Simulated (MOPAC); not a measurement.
**NH3 (ammonia): MNDOD**

Aim: the adiabatic ionisation energy of NH3 (ammonia) at MNDOD, from 2 runs. 

The results are computed with MOPAC 23.2.5.

3 further runs of the same task are left out: 3 set aside as unsound or not needed.

**Experimental background.**

NIST CCCBDB quotes, for the gas: adiabatic ionisation energy 10.07 eV; dipole moment 1.47 D.

Active Thermochemical Tables quotes, for the gas at 298.15 K: heat of formation -10.9 kcal/mol.

The results are compared with them further down.

## Step 1: The molecule

NH3 has 4 atoms, charge 0, and is taken as a singlet. As SMILES, `N`. All atoms were displaced at random from a relaxed shape. The run starts from this shape.

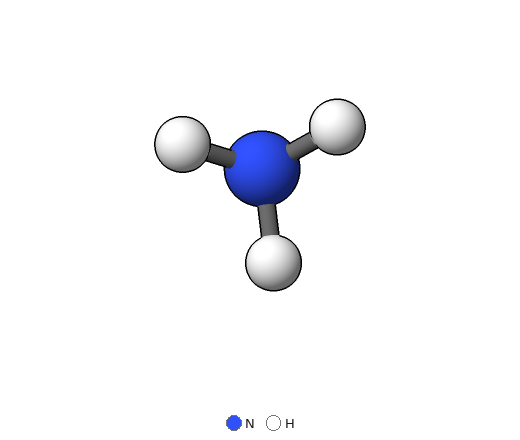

Viewed from a chosen angle; nitrogen blue, hydrogen white.

## Step 2: A structure relaxation at MNDOD

mol.mop reads:

```
MNDOD GNORM=0.01 GRADIENTS DISP CYCLES=300 MULLIK AUX(PRECISION=9) THREADS=1
optimise of H3N
N
N     -0.075296 +1     0.241992 +1     0.106901 +1
H      0.489022 +1    -0.300986 +1     0.738975 +1
H     -0.884538 +1    -0.307067 +1    -0.094953 +1
H      0.468639 +1     0.368110 +1    -0.729632 +1
```

Started as:

```console
$ mopac mol.mop
```

mol.out:

```text
MOPAC v23.2.5
MNDOD CALCULATION RESULTS
[...]
 *  GNORM      - EXIT WHEN GRADIENT NORM DROPS BELOW 0.010
[...]
           Empirical Formula: H3 N  =     4 atoms
      MOLECULAR POINT GROUP   :   Cs
[...]
 CYCLE:     1 TIME:   0.000 TIME LEFT:  2.00D  GRAD.:    23.874 HEAT: -5.906156
[...]
 CYCLE:    20 TIME:   0.000 TIME LEFT:  2.00D  GRAD.:     0.032 HEAT: -6.371365
[...]
     SCF FIELD WAS ACHIEVED
[...]
                              SUM =         -6.37137 KCAL/MOL = FINAL HEAT OF FORMATION
          TOTAL ENERGY            =       -250.23930 EV
          ELECTRONIC ENERGY       =       -438.03789 EV
          CORE-CORE REPULSION     =        187.79859 EV
          COSMO AREA              =         47.66 SQUARE ANGSTROMS
          COSMO VOLUME            =         29.93 CUBIC ANGSTROMS
          GRADIENT NORM           =          0.03155          =       0.01578 PER ATOM
          IONIZATION POTENTIAL    =         11.189824 EV
          HOMO LUMO ENERGIES (EV) =        -11.190  4.340
          NO. OF FILLED LEVELS    =          4
          MOLECULAR WEIGHT        =         17.0304         POINT GROUP:  C3v
[...]
                             CARTESIAN COORDINATES
   1    N       -0.076042360     0.255697705     0.117834882
   2    H        0.490626996    -0.312130151     0.727060841
   3    H       -0.868624493    -0.319138951    -0.118792855
   4    H        0.453902821     0.340233200    -0.734637931
           Empirical Formula: H3 N  =     4 atoms
      MOLECULAR POINT GROUP   :   C3v
[...]
              NET ATOMIC CHARGES AND DIPOLE CONTRIBUTIONS
  ATOM NO.   TYPE          CHARGE      No. of ELECS.   s-Pop       p-Pop
    1          N          -0.226806        5.2268     1.64136     3.58545
    2          H           0.075606        0.9244     0.92439
    3          H           0.075592        0.9244     0.92441
    4          H           0.075608        0.9244     0.92439
 DIPOLE           X         Y         Z       TOTAL
 POINT-CHG.     0.110    -0.384    -0.174     0.436
 HYBRID         0.334    -1.161    -0.526     1.317
 SUM            0.444    -1.545    -0.701     1.754
[...]
 * JOB ENDED NORMALLY *
[...]
```

Wall time 0.06 s (1 thread of AMD EPYC 9R45 (Zen 5), shared host).

Step by step:

```csv
step,energy from the first frame kept (eV),largest force (eV/Å)
0,0.0000,0.8508
1,-0.0112,0.5740
2,-0.0173,0.4406
3,-0.0196,0.2350
4,-0.0199,0.1157
5,-0.0199,0.1195
6,-0.0202,0.0154
7,-0.0202,0.0033
8,-0.0202,0.0011
9,-0.0202,0.0008
10,-0.0202,0.0008
11,-0.0202,0.0008
12,-0.0202,0.0008
13,-0.0202,0.0008
14,-0.0202,0.0009
15,-0.0202,0.0011
16,-0.0202,0.0008
17,-0.0202,0.0008
18,-0.0202,0.0008
19,-0.0202,0.0008
```

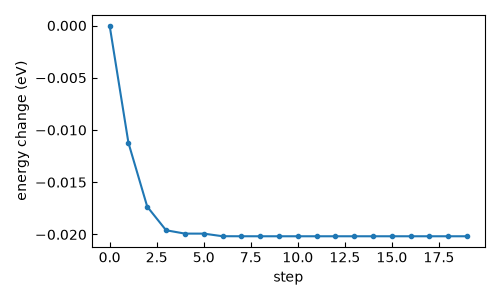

Energy along the run.

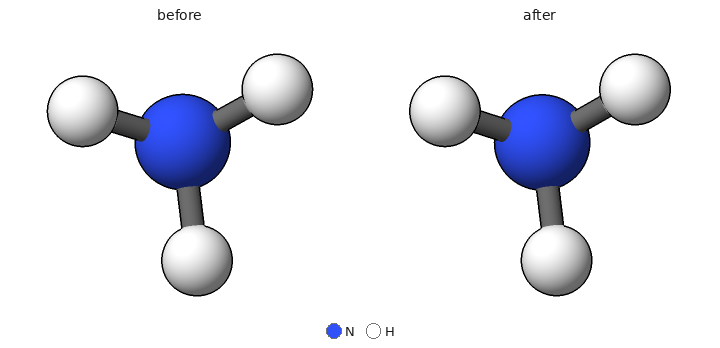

Before and after, at one scale.

After the run. Bond lengths: N1–H2 1.007 Å, N1–H3 1.007 Å, N1–H4 1.007 Å. Angles: H2–N1–H3 105.2°, H2–N1–H4 105.3°, H3–N1–H4 105.3°.

## Step 3: The doublet cation: a structure relaxation at MNDOD

h3n.mop reads:

```
MNDOD GNORM=0.05 CYCLES=300 CHARGE=1 DISP UHF AUX(PRECISION=9) THREADS=1
job H3N

N -0.076042 1 0.255698 1 0.117835 1
H 0.490627 1 -0.312130 1 0.727061 1
H -0.868624 1 -0.319139 1 -0.118793 1
H 0.453903 1 0.340233 1 -0.734638 1
```

Started as:

```console
$ mopac h3n.mop
```

h3n.out:

```text
MOPAC v23.2.5
MNDOD CALCULATION RESULTS
[...]
 *  GNORM      - EXIT WHEN GRADIENT NORM DROPS BELOW 0.050
[...]
           Empirical Formula: H3 N  =     4 atoms
      MOLECULAR POINT GROUP   :   C3v
[...]
 CYCLE:     1 TIME:   0.000 TIME LEFT:  2.00D  GRAD.:   140.275 HEAT:  242.1914
[...]
 CYCLE:    15 TIME:   0.008 TIME LEFT:  2.00D  GRAD.:     0.023 HEAT:  221.1712
[...]
     SCF FIELD WAS ACHIEVED
[...]
                              SUM =        221.17116 KCAL/MOL = FINAL HEAT OF FORMATION
          TOTAL ENERGY            =       -240.37231 EV
          ELECTRONIC ENERGY       =       -426.33629 EV
          CORE-CORE REPULSION     =        185.96398 EV
          COSMO AREA              =         47.62 SQUARE ANGSTROMS
          COSMO VOLUME            =         29.87 CUBIC ANGSTROMS
          GRADIENT NORM           =          0.02311          =       0.01156 PER ATOM
          IONIZATION POTENTIAL    =         22.161682 EV
          ALPHA SOMO LUMO (EV)    =        -22.162 -6.010
          BETA  SOMO LUMO (EV)    =        -26.505 -8.961
          NO. OF ALPHA ELECTRONS  =          4
          NO. OF BETA  ELECTRONS  =          3
          MOLECULAR WEIGHT        =         17.0304         POINT GROUP:  D3h
[...]
                             CARTESIAN COORDINATES
   1    N       -0.030849867     0.098444774     0.046528490
   2    H        0.477931198    -0.140304969     0.885158597
   3    H       -1.007258151    -0.143700858    -0.037660239
   4    H        0.436763164     0.579187293    -0.708047918
           Empirical Formula: H3 N  =     4 atoms
      MOLECULAR POINT GROUP   :   D3h
[...]
              NET ATOMIC CHARGES AND DIPOLE CONTRIBUTIONS
  ATOM NO.   TYPE          CHARGE      No. of ELECS.   s-Pop       p-Pop
    1          N           0.182127        4.8179     1.50078     3.31710
    2          H           0.272643        0.7274     0.72736
    3          H           0.272602        0.7274     0.72740
    4          H           0.272628        0.7274     0.72737
 DIPOLE           X         Y         Z       TOTAL
 POINT-CHG.     0.000    -0.000    -0.000     0.000
 HYBRID        -0.000    -0.000    -0.000     0.000
 SUM            0.000    -0.000    -0.000     0.000
[...]
                    (S**2)  =    0.756965
[...]
 * JOB ENDED NORMALLY *
[...]
```

Wall time 0.06 s (1 thread of AMD EPYC 9R45 (Zen 5), shared host).

Steps, from the record of the run:

```csv
step,energy from the first frame kept (eV),largest force (eV/Å)
0,0.0000,4.8765
1,-0.6219,3.3045
2,-0.7805,3.2118
3,-0.8500,2.1337
4,-0.8560,2.3442
5,-0.9049,0.3954
6,-0.9064,0.4912
7,-0.9104,0.0828
8,-0.9111,0.0637
9,-0.9115,0.0261
10,-0.9115,0.0071
11,-0.9115,0.0091
12,-0.9115,0.0055
13,-0.9115,0.0033
14,-0.9115,0.0008
```

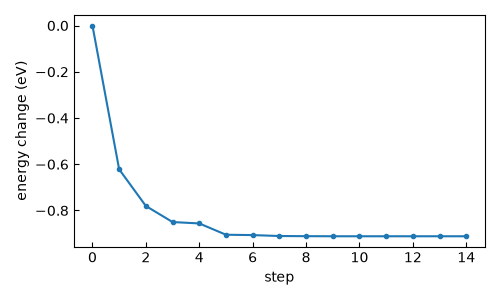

Energy along the run.

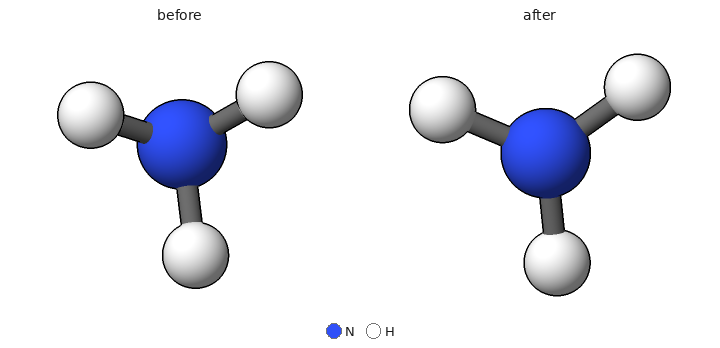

Before and after, at one scale.

After the run. Bond lengths: N1–H2 1.010 Å, N1–H3 1.010 Å, N1–H4 1.010 Å. Angles: H2–N1–H3 120.0°, H2–N1–H4 120.0°, H3–N1–H4 120.0°.

## Step 4: Outcome

Level: MNDOD.

| quantity | value |
| --- | --- |
| run 1, MNDOD: total energy at the end | -9.19612 Eh |
| run 1, MNDOD: dipole moment | 1.75 D |
| run 1, MNDOD: HOMO energy | -11.19 eV |
| run 1, MNDOD: LUMO energy | 4.34 eV |
| run 1, MNDOD: HOMO–LUMO gap | 15.53 eV |
| run 1, MNDOD: heat of formation | -6.4 kcal/mol |
| doublet cation: total energy at the end | -8.83352 Eh |
| doublet cation: HOMO energy (over α and β) | -22.16 eV |
| doublet cation: LUMO energy (over α and β) | -8.96 eV |
| doublet cation: heat of formation | 221.2 kcal/mol |
| doublet cation: ⟨S²⟩ | 0.757 |
| adiabatic ionisation energy (to the doublet cation, no zero-point term) | 9.867 eV |

**Reading.** The adiabatic ionisation energy (to the doublet cation, no zero-point term) is 9.87 eV (952 kJ/mol). The measured adiabatic value is 10.07 eV (NIST CCCBDB), which includes the change in zero-point energy. The optimisation (run 1, MNDOD) took 19 steps and changed the energy by -0.020 eV. Experiment gives 1.47 D for the dipole moment (NIST CCCBDB), so the computed value is 0.28 D (19 %) too high. The measured heat of formation at 298 K is -10.9 kcal/mol (Active Thermochemical Tables); the method is off by +4.5 kcal/mol. The optimisation (doublet cation) took 14 steps and changed the energy by -0.912 eV.
